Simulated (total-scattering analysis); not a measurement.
# Simulated diffraction from liquid 29SiO₂–37B₂O₃–34CaO (mol %)

600 atoms of liquid 29SiO₂–37B₂O₃–34CaO (mol %) at 2200 K were simulated by classical molecular dynamics, Buckingham and Coulomb pair potential of Guillot and Sator (Geochim. Cosmochim. Acta 71, 1249 (2007)) with the boron terms of Wang et al. (J. Non-Cryst. Solids 498, 294 (2018)). The density is 2.31 g/cm³. All curves are averages over 8.0 ps. How it was made: 600 atoms placed at random at 2.36 g/cm³, melted at 3300 K for 8 ps, cooled at 150 K/ps. Whether it lies above its melting point isn't tested.

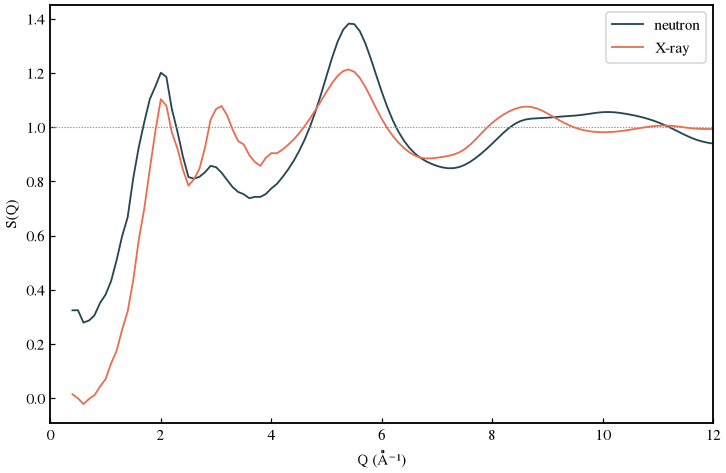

The X-ray curve is highest at Q = 5.39 Å⁻¹ (S ≈ 1.2), the neutron curve at 5.44 Å⁻¹ (S ≈ 1.4). The two differ because they weigh the pairs of atoms differently: Ca–O counts for 24 % with X-rays (at Q = 0, by the numbers of electrons) and 10 % with neutrons, B–O for 13 % and 30 %. For neutrons the sample is taken to hold ¹¹B alone, not the natural mixture. The first clear peak of the X-ray curve, at 2.03 Å⁻¹, stands for a repeat length of 2π/Q = 3.10 Å.

Run time: 3.6 min on 1 thread of Arm Neoverse V1, shared host (LAMMPS, dynamics of 68122 steps in all, Ca61Si51B130O358, 600 atoms).
